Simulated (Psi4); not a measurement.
**wB97M-V/def2-SVPD run of C2H4O (oxirane)**

Aim: the vertical ionisation energy of C2H4O (oxirane) at wB97M-V/def2-SVPD, from 2 runs. Input form: an ASE script.

The results are computed with Psi4 1.11.

1 further run of the same task is left out (set aside as unsound or not needed).

**What was measured.**

From NIST CCCBDB, for the gas: dipole moment 1.89 D.

How close the calculation comes is told below.

## 1. Starting point

C2H4O: 7 atoms, total charge 0, spin state singlet. SMILES: `C1CO1`. The shape is that of a PBE0-D4/def2-TZVP optimisation.

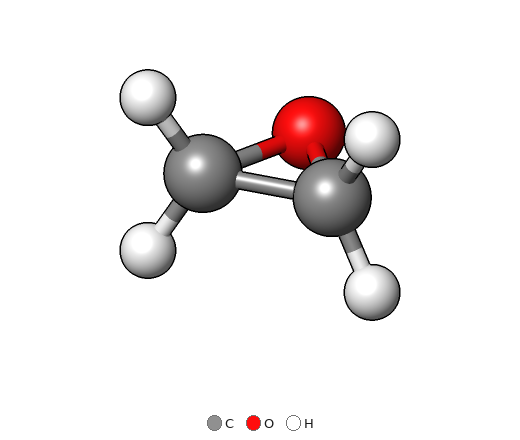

The structure, seen from a chosen angle (carbon grey, oxygen red, hydrogen white).

## 2. A single-point energy at wB97M-V/def2-SVPD

File run_ase.py:

```python
import numpy as np
from ase.calculators.psi4 import Psi4
from ase import Atoms

a = Atoms(['C', 'C', 'O', 'H', 'H', 'H', 'H'], positions=[
    [-0.604500, -0.272900, -0.303700],
    [0.650000, 0.164200, 0.297000],
    [-0.339900, 1.100600, -0.086300],
    [-0.619200, -0.584700, -1.344900],
    [-1.378400, -0.703100, 0.326900],
    [0.797000, 0.054800, 1.368500],
    [1.556200, 0.173200, -0.303300],
])
calc = Psi4(atoms=a, method='wb97m-v', basis='def2-SVPD', memory='1600MB', num_threads=1, charge=0, multiplicity=1, label='psi4-calc')
calc.psi4.set_options({'puream': True, 'e_convergence': 1e-09, 'd_convergence': 1e-08, 'scf_type': 'pk', 'dft_radial_points': 99, 'dft_spherical_points': 590})
a.calc = calc

print(f'energy: {a.get_potential_energy():.6f} eV')
```

Command:

```sh
python run_ase.py
```

psi4-calc.dat:

```text
[...]
  Running in c1 symmetry.
[...]
  Nuclear repulsion =   75.707398097894185
[...]
  Multiplicity = 1
[...]
  Nalpha       = 12
  Nbeta        = 12
[...]
    Number of basis functions: 95
[...]
   @RKS iter   1:  -153.53186866180823   -2.59472e-01   4.24745e-03 DIIS/ADIIS
[...]
   @RKS iter  10:  -153.61474999684353   -8.89600e-12   3.75657e-09 DIIS
[...]
    Orbital Energies [Eh]
    ---------------------
    Doubly Occupied:
       1A    -19.365798     2A    -10.414706     3A    -10.414429
       4A     -1.207174     5A     -0.790960     6A     -0.749744
       7A     -0.631658     8A     -0.596405     9A     -0.510200
      10A     -0.487380    11A     -0.423149    12A     -0.384899
[...]
  @RKS Final Energy:  -153.61474999684353
   => Energetics <=
    Nuclear Repulsion Energy =             75.7073980978941847
    One-Electron Energy =                -357.5319896265718285
    Two-Electron Energy =                 142.8243384108622820
    DFT Exchange-Correlation Energy =     -14.7105615456993846
    Empirical Dispersion Energy =           0.0000000000000000
    VV10 Nonlocal Energy =                  0.0960646666711902
    Total Energy =                       -153.6147499968435284
[...]
 Multipole Moments:
 ------------------------------------------------------------------------------------
     Multipole            Electronic (a.u.)      Nuclear  (a.u.)        Total (a.u.)
 ------------------------------------------------------------------------------------
 L = 1.  Multiply by 2.5417464519 to convert [e a0] to [Debye]
 Dipole X            :         -0.4870498            0.7182576            0.2312079
 Dipole Y            :          1.5508625           -2.2872290           -0.7363665
 Dipole Z            :         -0.1114800            0.1643550            0.0528750
 Magnitude           :                                                    0.7736204
[...]
```

On the terminal:

```text
energy: -4180.070261 eV
```

Wall time 2.8 min (1 thread of Intel Xeon Platinum 8259CL at 2.50GHz (Skylake/Cascade Lake), shared host); peak memory 0.91 GiB.

## 3. The doublet cation, same level

File c2h4o.xyz:

```xyz
7
C2H4O
C     -0.604500    -0.272900    -0.303700
C      0.650000     0.164200     0.297000
O     -0.339900     1.100600    -0.086300
H     -0.619200    -0.584700    -1.344900
H     -1.378400    -0.703100     0.326900
H      0.797000     0.054800     1.368500
H      1.556200     0.173200    -0.303300
```

File c2h4o_ase.py:

```python
import numpy as np
from ase.calculators.psi4 import Psi4
from ase.io import read

a = read('c2h4o.xyz')
calc = Psi4(atoms=a, method='wb97m-v', basis='def2-SVPD', memory='1600MB', num_threads=1, charge=1, multiplicity=2, label='calc', reference='uks')
calc.psi4.set_options({'puream': True, 'e_convergence': 1e-09, 'd_convergence': 1e-08, 'scf_type': 'pk', 'dft_radial_points': 99, 'dft_spherical_points': 590, 'maxiter': 100})
a.calc = calc

print(f'energy: {a.get_potential_energy():.6f} eV')
```

Command:

```sh
python c2h4o_ase.py
```

calc.dat:

```text
[...]
  Running in c1 symmetry.
[...]
  Nuclear repulsion =   75.707398097894185
[...]
  Multiplicity = 2
[...]
  Nalpha       = 12
  Nbeta        = 11
[...]
    Number of basis functions: 95
[...]
   @UKS iter   1:  -153.18169554912490    9.07009e-02   2.71768e-03 ADIIS/DIIS
[...]
   @UKS iter  12:  -153.22084923514487   -3.41061e-12   3.93891e-09 DIIS
[...]
   @S^2 Observed:                7.540041190E-01
[...]
    Orbital Energies [Eh]
    ---------------------
    Alpha Occupied:
       1A    -19.800567     2A    -10.700898     3A    -10.700618
       4A     -1.589092     5A     -1.110187     6A     -1.051788
       7A     -0.965932     8A     -0.917023     9A     -0.852128
      10A     -0.769489    11A     -0.762910    12A     -0.731030
    Alpha Virtual:
      13A     -0.119121    14A     -0.115746    15A     -0.103675
      16A     -0.084914    17A     -0.079164    18A     -0.039158
      19A      0.001724    20A      0.004894    21A      0.006060
      22A      0.007534    23A      0.042624    24A      0.045069
      25A      0.058789    26A      0.096135    27A      0.107892
[...]
  @UKS Final Energy:  -153.22084923514487
   => Energetics <=
    Nuclear Repulsion Energy =             75.7073980978941847
    One-Electron Energy =                -349.8878552464140057
    Two-Electron Energy =                 135.3935096437951984
    DFT Exchange-Correlation Energy =     -14.5271448259735827
    Empirical Dispersion Energy =           0.0000000000000000
    VV10 Nonlocal Energy =                  0.0932430955533626
    Total Energy =                       -153.2208492351448683
[...]
 Multipole Moments:
 ------------------------------------------------------------------------------------
     Multipole            Electronic (a.u.)      Nuclear  (a.u.)        Total (a.u.)
 ------------------------------------------------------------------------------------
 L = 1.  Multiply by 2.5417464519 to convert [e a0] to [Debye]
 Dipole X            :         -0.4954198            0.7182576            0.2228378
 Dipole Y            :          1.5777410           -2.2872290           -0.7094880
 Dipole Z            :         -0.1133179            0.1643550            0.0510371
 Magnitude           :                                                    0.7454091
[...]
```

Standard output:

```text
energy: -4169.351676 eV
```

Wall time 3.8 min (1 thread of Intel Xeon Platinum 8259CL at 2.50GHz (Skylake/Cascade Lake), shared host); peak memory 0.91 GiB.

## 4. What came out

At wB97M-V/def2-SVPD:

```
                                          quantity          value
                       singlet C2H4O: total energy  -153.61475 Eh
                      singlet C2H4O: dipole moment         1.97 D
                        singlet C2H4O: HOMO energy      -10.47 eV
                        singlet C2H4O: LUMO energy        1.87 eV
                      singlet C2H4O: HOMO–LUMO gap       12.34 eV
                      doublet cation: total energy  -153.22085 Eh
doublet cation: HOMO energy (highest over α and β)      -19.68 eV
 doublet cation: LUMO energy (lowest over α and β)      -10.93 eV
                              doublet cation: ⟨S²⟩          0.754
vertical ionisation energy (to the doublet cation)      10.719 eV
```

In words: The vertical ionisation energy comes to 10.72 eV (1034 kJ/mol). −ε(HOMO) before ionisation, 10.47 eV, is 0.24 eV below this ionisation energy. At wB97M-V/def2-SVPD: The measured dipole moment is 1.89 D (NIST CCCBDB); the computed value is 0.08 D (4 %) too high.
